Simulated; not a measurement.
## Single-point calculation, with input and output: LiHf$_{4}$O$_{8}$ (charge +1)

System: LiHf$_{4}$O$_{8}$ (defect cell, 13 atoms in the cell, total charge +1).
Method: DFT PBE, scalar-relativistic, plane waves, PAW, PAW set soft_1, no spin polarisation.

The structure derives from an entry of the Crystallography Open Database. Figures and captions count atoms from 1; the log counts them from 0 in places.

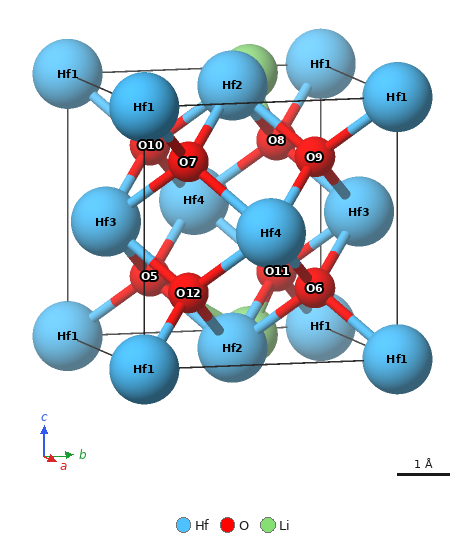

**Figure 1.** The input geometry (ball-and-stick view of the cell of the calculation, seen slightly off an axis; atoms are numbered from 1 in the order of the input).

**The input**
```yaml
crystal:
  lattice:
    - [5.0981362876, 0.0, 0.0]
    - [0.0, -5.0981362876, 0.0]
    - [0.0, 0.0, -5.0981362876]
  atoms:
    - { symbol: Hf, position: [0.0, 1.0, 1.0] }
    - { symbol: Hf, position: [0.5, 0.5, 1.0] }
    - { symbol: Hf, position: [0.5, 1.0, 0.5] }
    - { symbol: Hf, position: [0.0, 0.5, 0.5] }
    - { symbol: O, position: [0.25, 0.25, 0.25] }
    - { symbol: O, position: [0.75, 0.75, 0.25] }
    - { symbol: O, position: [0.75, 0.25, 0.75] }
    - { symbol: O, position: [0.25, 0.75, 0.75] }
    - { symbol: O, position: [0.75, 0.75, 0.75] }
    - { symbol: O, position: [0.25, 0.25, 0.75] }
    - { symbol: O, position: [0.25, 0.75, 0.25] }
    - { symbol: O, position: [0.75, 0.25, 0.25] }
    - { symbol: Li, position: [1.1666833605, 0.6666499728, 0.9999833062] }
total_charge: 1
basis:
  ecutwfc: 420
kpoints:
  mp_grid: { grid: [4, 4, 4] }
hamiltonian:
  xc: pbe
  pseudopotentials: { kind: paw, paw: { folder: soft_1 } }
scf:
  occupations: { method: gaussian, width: 0.05 }
output:
  forces: true
  stress: true
  eigenvalues: true
  write_density: true
  write_potential: true
  elf: true
  volumetric_format: npy
```

Machine: 4 threads of AMD EPYC (Zen 3), 32 GiB of memory available, shared host.

Launch command:
```bash
dft run input.yaml --threads 4 --pin off --max-ram 8192MiB --backend cpu --events-out ev --progress --plain --runs-dir out
```

**Log**
```
Warning: at least one further symmetry operation maps every atom of the structure, as the run holds it, onto an atom to within 3.08e-5 (fractional), and is not used: no operation is sought that the atoms, as the run holds them, miss by more than 2.00e-5, twice crystal.symmetry.tolerance (1.0e-5). The run uses 1 unitary operations. The run imposes no operation that its atoms and lattice do not hold. Figures that only the operations left out would make equal are not made equal, and some can differ by far more than the structure misses those operations by: interpolated phonon frequencies and what the tetrahedron methods give by atom among them (crystal.symmetry.tolerance lists what is known). If the more symmetric structure is meant (of a frozen-density pass: in the run whose state it reads), write the positions to more decimals or symmetrise them. If the atoms are displaced on purpose, the operation is rightly left out
Engine: dft, x86_64-unknown-linux-gnu
Pseudopotentials: kind: paw
Pseudopotential: Hf, paw, valence charge 26, recommended cutoff 420 eV (normal), [file]
Pseudopotential: O, paw, valence charge 6, recommended cutoff 420 eV (normal), [file]
Pseudopotential: Li, paw, valence charge 3, recommended cutoff 420 eV (normal), [file]
Functional definition: PBE
  parameter kappa = 0.804
  parameter beta = 0.06672455060314922
  exchange = pbe_x(kappa = kappa, mu = beta*pi^2/3)
  correlation = pbe_c(beta = beta)
Crystal: 13 atoms, lattice volume = 132.506 Å³
Basis set: ecut = 420 eV, 2553 PW (Γ), exchange–correlation on 72×72×72 points (8 copies of the dense FFT grid, shifted against one another)
Bands: 93, of which v1, the nominal top of the filled ones, is band 77 counted from 1 (76 counted from 0)
Symmetry: 1 space group operations
Space group: P1 (ITA 1), of the structure as read, at distance tolerance 5.1e-5 Å
k-points: 36 of 64 (time reversal used)
Non-local potential: Hf, projectors of the file, l = 0: 3, l = 1: 2, l = 2: 2, l = 3: 3
Non-local potential: O, projectors of the file, l = 0: 2, l = 1: 2, l = 2: 1
Non-local potential: Li, projectors of the file, l = 0: 3, l = 1: 2, l = 2: 1
PAW form: soft (Blöchl's): semilocal exchange-correlation on the pseudo side does not see the compensation charge
PAW one-centre angular grid: Hf, 590 points (default); XC on 64 Gauss nodes
PAW one-centre angular grid: O, 110 points (default); XC on 64 Gauss nodes
PAW one-centre angular grid: Li, 110 points (default); XC on 96 Gauss nodes
Initial density: superposition of atomic densities (chi_scale 0.1, normalization cell, long waves kept (reshape's long-wave potential 0.01 eV rms))
Initial wavefunctions: pseudopotential atomic-orbital guess
Functional: x = pbe(κ = 0.804, μ = 0.2195149727645171), c = pbe(β = 0.06672455060314922)
SCF iter   1: F=—  HF=-67673.470754 eV  |F-HF|=—  |Δ(HF+E_count)|=         —  Δρ=1.38e-1  dr2=2.58e1  ethr=3.10e-3  ⟨swp⟩=6.0  Hψ=11538  notcnv=0  defer=21
preconditioner: auto → Resta (q_TF=auto, 2.798 Å⁻¹)  ε∞=4.8  [insulator: Δε(μ)=0.791 eV  Ē_g=19.808 eV  σ=0.050 eV  W_gap=1.00  n_scr=56 (ndim 8)  ℏωp=38.7 eV  f_vac=0.001  D(μ)=0.00/eV (n_scr^D=0)  ε∞_Penn≈4.8]
SCF iter   2: F=—  HF=-67666.319205 eV  |F-HF|=—  |Δ(HF+E_count)|=    7.15e0  Δρ=5.96e-2  dr2=5.80e0  ethr=3.10e-3  ⟨swp⟩=3.0  Hψ=7176  notcnv=0  defer=294
SCF iter   3: F=—  HF=-67664.404707 eV  |F-HF|=—  |Δ(HF+E_count)|=    1.91e0  Δρ=2.05e-2  dr2=7.78e-1  ethr=3.10e-3  ⟨swp⟩=2.8  Hψ=5969  notcnv=0  defer=294
SCF iter   4: F=—  HF=-67664.041718 eV  |F-HF|=—  |Δ(HF+E_count)|=   3.63e-1  Δρ=1.14e-2  dr2=1.64e-1  ethr=5.05e-4  ⟨swp⟩=3.0  Hψ=7040  notcnv=0  defer=291
SCF iter   5: F=—  HF=-67664.103989 eV  |F-HF|=—  |Δ(HF+E_count)|=   6.23e-2  Δρ=4.32e-3  dr2=2.45e-2  ethr=1.06e-4  ⟨swp⟩=2.0  Hψ=6118  notcnv=0  defer=291
SCF iter   6: F=—  HF=-67664.103147 eV  |F-HF|=—  |Δ(HF+E_count)|=   8.42e-4  Δρ=1.31e-3  dr2=2.46e-3  ethr=1.59e-5  ⟨swp⟩=2.0  Hψ=5254  notcnv=0  defer=291
SCF iter   7: F=—  HF=-67664.106334 eV  |F-HF|=—  |Δ(HF+E_count)|=   3.19e-3  Δρ=5.21e-4  dr2=4.11e-4  ethr=1.60e-6  ⟨swp⟩=2.0  Hψ=5873  notcnv=0  defer=291
SCF iter   8: F=—  HF=-67664.106796 eV  |F-HF|=—  |Δ(HF+E_count)|=   4.62e-4  Δρ=3.21e-4  dr2=1.15e-4  ethr=2.67e-7  ⟨swp⟩=3.0  Hψ=6620  notcnv=0  defer=291
SCF iter   9: F=—  HF=-67664.106758 eV  |F-HF|=—  |Δ(HF+E_count)|=   3.80e-5  Δρ=9.53e-5  dr2=1.14e-5  ethr=7.47e-8  ⟨swp⟩=3.0  Hψ=6003  notcnv=0  defer=291
SCF iter  10: F=—  HF=-67664.105960 eV  |F-HF|=—  |Δ(HF+E_count)|=   7.98e-4  Δρ=2.65e-5  dr2=7.35e-7  ethr=7.38e-9  ⟨swp⟩=2.1  Hψ=5820  notcnv=0  defer=291
SCF iter  11: F=-67664.105961 eV  HF=-67664.105961 eV  |F-HF|=2.33e-10  |Δ(HF+E_count)|=   1.30e-6  Δρ=6.32e-6  dr2=5.43e-8  ethr=6.49e-11  ⟨swp⟩=18.1  Hψ=33170  notcnv=0
SCF 1 converged in 11 iterations: F = -67664.105961 eV  dr2 = 5.43e-8
  greatest PAW one-centre occupation: 1.002 electrons in one spin orbital (limit 2), on the Li atom at site 12 (counted from 0), in its partial waves of l = 0
```

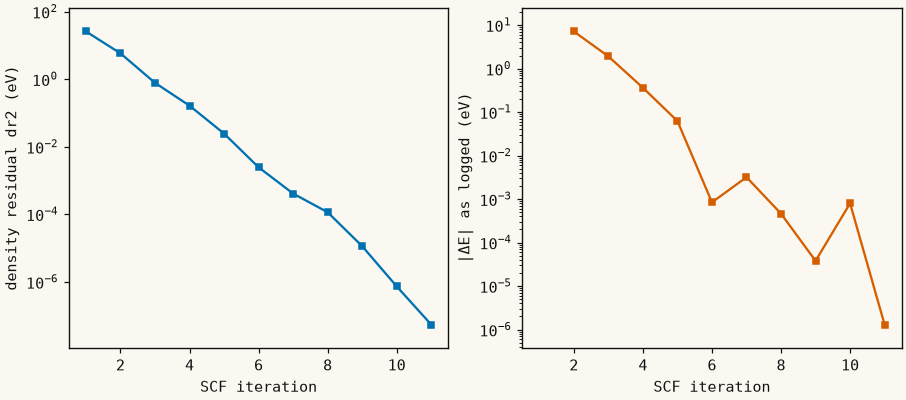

**Figure 2.** Convergence of the self-consistent field: density residual dr2 and size of the energy change against the SCF iteration. The residual falls at every step.

```
SCF converged after 11 iterations
Free energy (F): -67664.105961 eV
Harris-Foulkes:  -67664.105961 eV  (|F-HF|=2.33e-10)
Internal energy: -67664.105961 eV  (E = F + TS)
E sigma→0 (E₀):  -67664.105961 eV
Fermi energy:    16.345761 eV
--- Per-component energies (eV) ---
  E_band       = -31.501424
  E_kinetic    = 2983.597908
  E_local      = -28024.416470  (includes V_loc(G=0)·N_el)
  E_nonlocal   = 656.520830
  E_hartree    = 13357.089757
  E_xc         = -1641.537393
  E_vxc        = -1754.172693  (∫ρ·V_xc dr)
  E_paw        = -32121.683829  (= ΣΔE_a)
  E_vpaw       = -607.213959  (= ΣTr[D̂ρ^β])
  E_aug_tail   = 0.007583  (compensation charges beyond the density's cutoff)
  E_ewald      = -22873.684348
  E_smearing   = -0.000000  (= −TS)
  E_closure    = -0.000000  (closes the sum)
  E_deformation_potential = 24.421069  (in the stress; not in F)
  Σ components = -67664.105961   (vs F -67664.105961, Δ=0.00e0)
--- Forces (eV/Å), atoms counted from 1 ---
  atom   1  Hf    -4.08810824    -7.17550568    -0.00045634
  atom   2  Hf     7.17886626     4.08940183    -0.00045662
  atom   3  Hf     0.89398422    -0.89391369     0.00014774
  atom   4  Hf    -1.25637157     1.25619468     0.00039017
  atom   5  O     -0.17026143    -0.29165622     0.32002758
  atom   6  O      0.29143050     0.17028414     0.31992861
  atom   7  O      0.10576818    -0.10587988    -0.21127759
  atom   8  O      2.02458750    -2.02545240     4.92019422
  atom   9  O      0.29151016     0.17032842    -0.31997707
  atom  10  O     -0.17030575    -0.29173602    -0.32007611
  atom  11  O      2.02256457    -2.02342875    -4.91517382
  atom  12  O      0.10578149    -0.10589327     0.21131371
  atom  13  Li    -7.22942499     7.22723775    -0.00458494
  max |Σ_I F_I| component: 2.09e-5 eV/Å
--- Stress (GPa, compression-positive) ---
       23.048409       9.392666       0.002193
        9.392666      23.045459      -0.002191
        0.002193      -0.002191      25.077246
  P = ⅓ Tr σ = 23.7237 GPa (237.237 kbar)
--- Band table (eV; the first three rows and the last of 36) ---
  k-point 0: bands = ["-46.3940", "-46.3770", "-46.0493", "-46.0286", "-31.4368", "-15.3637", "-15.3049", "-15.1582", "-15.0767", "-14.9149", "-14.8854", "-14.7789", "-14.7254", "-14.7023", "-14.6341", "-14.5919", "-14.5747", "-3.7402", "-3.0438", "-2.2331", "-1.9745", "-1.6299", "-1.6049", "-1.5720", "-0.9547", "3.7275", "3.7291", "3.7388", "3.7405", "3.7445", "3.7531", "3.7857", "3.7994", "3.8070", "3.8179", "3.8473", "3.8532", "3.8540", "3.8857", "4.0859", "4.0901", "4.0926", "4.1045", "4.1047", "4.1060", "4.1119", "4.1195", "4.1259", "4.1287", "4.1289", "4.1342", "4.1343", "4.2514", "8.2535", "8.4288", "8.7737", "9.3784", "9.4460", "9.7039", "11.2481", "11.3134", "11.3741", "11.4584", "11.5871", "11.6611", "12.2266", "13.0525", "13.2398", "13.2856", "13.3088", "13.4514", "14.2921", "14.3076", "14.3402", "14.8076", "14.8998", "14.9292", "17.7623", "18.2635", "18.7096", "18.7721", "18.8669", "20.0411", "20.3388", "20.3816", "20.5994", "21.2674", "21.3272", "21.4228", "22.4100", "22.8095", "22.8460", "22.8760"]
  k-point 1: bands = ["-46.3939", "-46.3770", "-46.0493", "-46.0286", "-31.4369", "-15.3554", "-15.2861", "-15.1075", "-15.0522", "-14.9158", "-14.8776", "-14.8033", "-14.7586", "-14.7330", "-14.6635", "-14.5987", "-14.5776", "-3.5710", "-2.9832", "-2.1713", "-1.9215", "-1.8109", "-1.6777", "-1.5872", "-1.1050", "3.7279", "3.7296", "3.7388", "3.7409", "3.7446", "3.7484", "3.7862", "3.7995", "3.8073", "3.8146", "3.8473", "3.8535", "3.8543", "3.8871", "4.0853", "4.0893", "4.0900", "4.1016", "4.1042", "4.1057", "4.1119", "4.1134", "4.1249", "4.1279", "4.1281", "4.1324", "4.1333", "4.2162", "8.6262", "8.7535", "9.1793", "9.5830", "9.6086", "10.1993", "10.8511", "10.8912", "10.9489", "10.9773", "11.5940", "11.8193", "12.1588", "13.0324", "13.1445", "13.2533", "13.3086", "13.6845", "13.7093", "13.8964", "14.3163", "14.3523", "14.7868", "14.8169", "17.9821", "18.6821", "19.0366", "19.0880", "19.1915", "19.9058", "20.2195", "20.3062", "21.3149", "21.3631", "21.5219", "22.1046", "22.4496", "22.4755", "22.5455", "22.9759"]
  k-point 2: bands = ["-46.3938", "-46.3770", "-46.0494", "-46.0286", "-31.4369", "-15.3473", "-15.2653", "-15.0340", "-15.0194", "-14.9167", "-14.8657", "-14.8325", "-14.8058", "-14.7999", "-14.6746", "-14.6058", "-14.5804", "-3.3706", "-2.8622", "-2.2003", "-2.0566", "-1.8043", "-1.7895", "-1.4168", "-1.3991", "3.7283", "3.7301", "3.7388", "3.7413", "3.7438", "3.7448", "3.7867", "3.7995", "3.8077", "3.8114", "3.8474", "3.8537", "3.8547", "3.8890", "4.0849", "4.0850", "4.0899", "4.0988", "4.1039", "4.1048", "4.1097", "4.1119", "4.1239", "4.1269", "4.1276", "4.1304", "4.1324", "4.1838", "9.2355", "9.4149", "9.4913", "9.6725", "10.2193", "10.3390", "10.3433", "10.3527", "10.4160", "11.1567", "11.5725", "11.9409", "12.4102", "12.4295", "12.4729", "12.4742", "13.0745", "13.3014", "14.1111", "14.1759", "14.1833", "14.2110", "14.7306", "14.7430", "18.1991", "19.2869", "19.3281", "19.4418", "19.6856", "19.7054", "19.8222", "20.1456", "21.5597", "21.8104", "21.9572", "21.9829", "22.2779", "22.5548", "23.1312", "23.1941"]
  k-point 35: bands = ["-46.3895", "-46.3812", "-46.0485", "-46.0295", "-31.4376", "-15.3292", "-15.2927", "-15.1450", "-15.0976", "-15.0747", "-14.8339", "-14.7269", "-14.7210", "-14.7007", "-14.6357", "-14.5942", "-14.5691", "-3.3639", "-2.7494", "-2.4866", "-2.4609", "-1.5773", "-1.5266", "-1.4911", "-1.4718", "3.7152", "3.7293", "3.7390", "3.7438", "3.7564", "3.7574", "3.7894", "3.7969", "3.8054", "3.8136", "3.8456", "3.8518", "3.8565", "3.8707", "4.0883", "4.0895", "4.0956", "4.1027", "4.1065", "4.1087", "4.1114", "4.1231", "4.1261", "4.1268", "4.1342", "4.1368", "4.1408", "4.1506", "9.7833", "10.0955", "10.2854", "10.4790", "10.5967", "10.6141", "10.7429", "10.9020", "11.4363", "11.4403", "11.6878", "11.9023", "12.2779", "12.3118", "12.3471", "12.3496", "12.9191", "13.0436", "13.0863", "13.0904", "13.1137", "13.1451", "13.1893", "13.1997", "18.1833", "19.2821", "19.3130", "19.4027", "19.4906", "19.5780", "19.6797", "19.6797", "21.5441", "21.6391", "21.6492", "21.8078", "22.5083", "23.7735", "23.8719", "23.9848"]
```

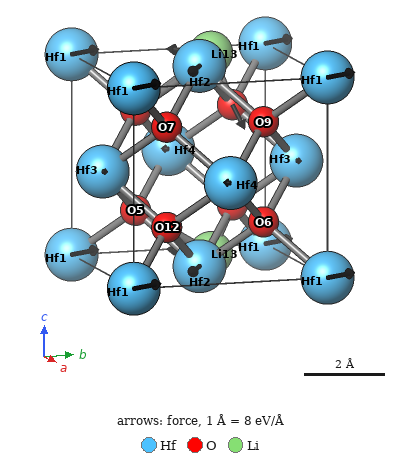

**Figure 3.** Forces on the atoms as black arrows (ball-and-stick view of the cell of the calculation, seen slightly off an axis; atoms are numbered from 1 in the order of the input); the smallest are left out. The largest act on Li13 (10.22 eV/Å); Hf1, Hf2 (8.26 eV/Å); O8, O11 (5.69 eV/Å). The geometry is not a stationary point of this energy.

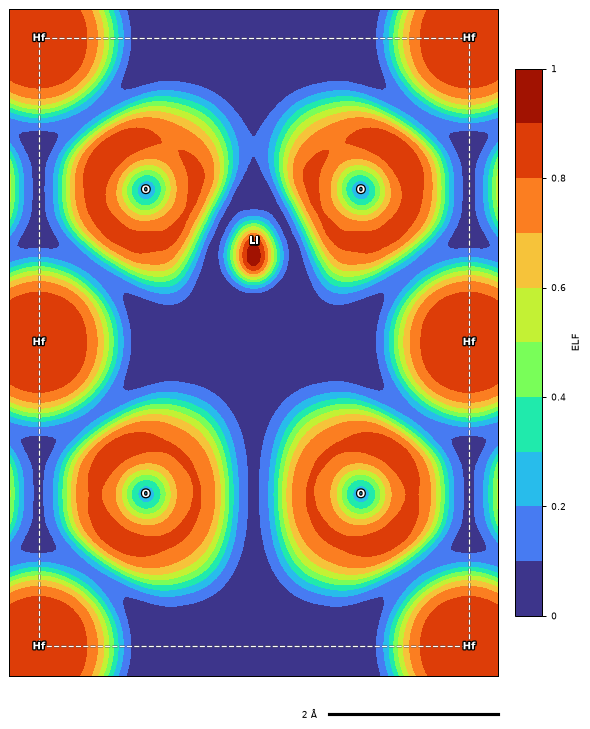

**Figure 4.** ELF on the (11̄0) plane of the calculation cell. The section cuts through Hf, O and Li sites. Li–O (1.41 Å): the ELF is about 0.65 at the midpoint. Hf–O (2.21 Å): the ELF peaks at about 0.85 in the valence shell of O, 0.6 Å from its nucleus, and drops to about 0.15 between the two atoms. The strong features right at Hf and Li lie inside the PAW spheres (semicore, d or f shells) and say nothing about bonding. In a PAW calculation such maps are meaningful between the atoms, not at the nuclei.

**Summary**

- outcome: converged
- electrons treated: 154
- free energy: −67664.1060 eV
- Fermi energy: 16.346 eV
- gap on the k-point mesh: 2.83 eV
- pressure: 23.72 GPa
- largest force (length of the vector): 10.222 eV/Å
- wall time: 15 s (CPU time 57 s)
- peak memory: 0.79 GiB

Spin–orbit coupling is left out, which matters for Hf.
